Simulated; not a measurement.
# Formation energy of Cs_i in CsBr

A Cs interstitial, placed in a void with 4 neighbours (Cs_i) in CsBr (Pm3̄m), in a supercell of 54 atoms. The energies are r²SCAN results of an electronic-structure code, at geometries from PBEsol. Zero on the horizontal axis is the valence edge.

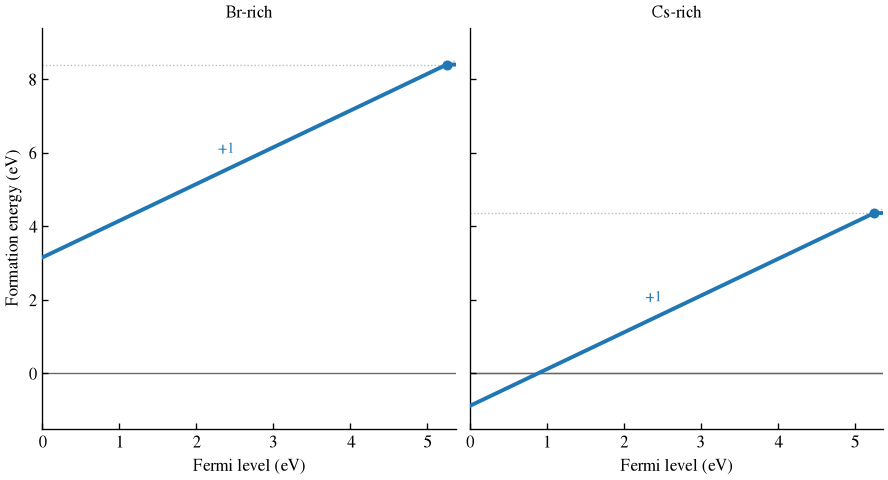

As the Fermi level rises through the gap, the lowest state goes +1 → 0. The transition level is ε(+1/0) = 5.25 eV, counted from the valence edge. ε(+1/0) lies so close to a band edge that a cell of 54 atoms can't tell it from a shallow level. Going from Br-rich to Cs-rich conditions lowers all formation energies by 4.04 eV and leaves the transition levels where they are. Dotted lines continue the other charge states. Under Cs-rich conditions the energy falls below zero for some positions of the Fermi level, where the crystal would take up the defect by itself. Compounds other than the host aren't considered in these limits. Charge states from +1 to −1 were run. In charge state −1 carriers would sit in a band of the host, so it is left out. Only this site was run; in some charge states another one may be lower. Charged states carry corrections for the periodic images and the potential's zero, of up to 0.38 eV. The gap is 5.36 eV in r²SCAN, as a rule still less than the measured one.

Values given without a source come from calculations.

Measured cost of this study's runs, whether or not they are used above, all on 4 threads of Arm Neoverse V2, shared host:

| run | level | formula | atoms | charge | k-mesh | cutoff | wall time |
| --- | --- | --- | --- | --- | --- | --- | --- |
| SCF | r2SCAN | Cs28Br27 | 55 | -1 | 1×1×1 | 500 eV | 69 s |
| SCF | r2SCAN, spin-polarised | Cs28Br27 | 55 | 0 | 1×1×1 | 500 eV | 3.2 min |
| SCF | r2SCAN | Cs28Br27 | 55 | +1 | 1×1×1 | 500 eV | 59 s |
| SCF | r2SCAN, spin-polarised | Cs28Br27 | 55 | -1 | 1×1×1 | 500 eV | 3.5 min |
| SCF and bands | r2SCAN | CsBr | 2 | 0 | 3×3×3 | 500 eV | 2.4 s |
| place-levels (post-processing) | r2SCAN | Cs28Br27 | 55 | 0 | – | – | 0.19 s |

Each time is that of one step. Some steps read the files of earlier runs, which need not all be listed here.
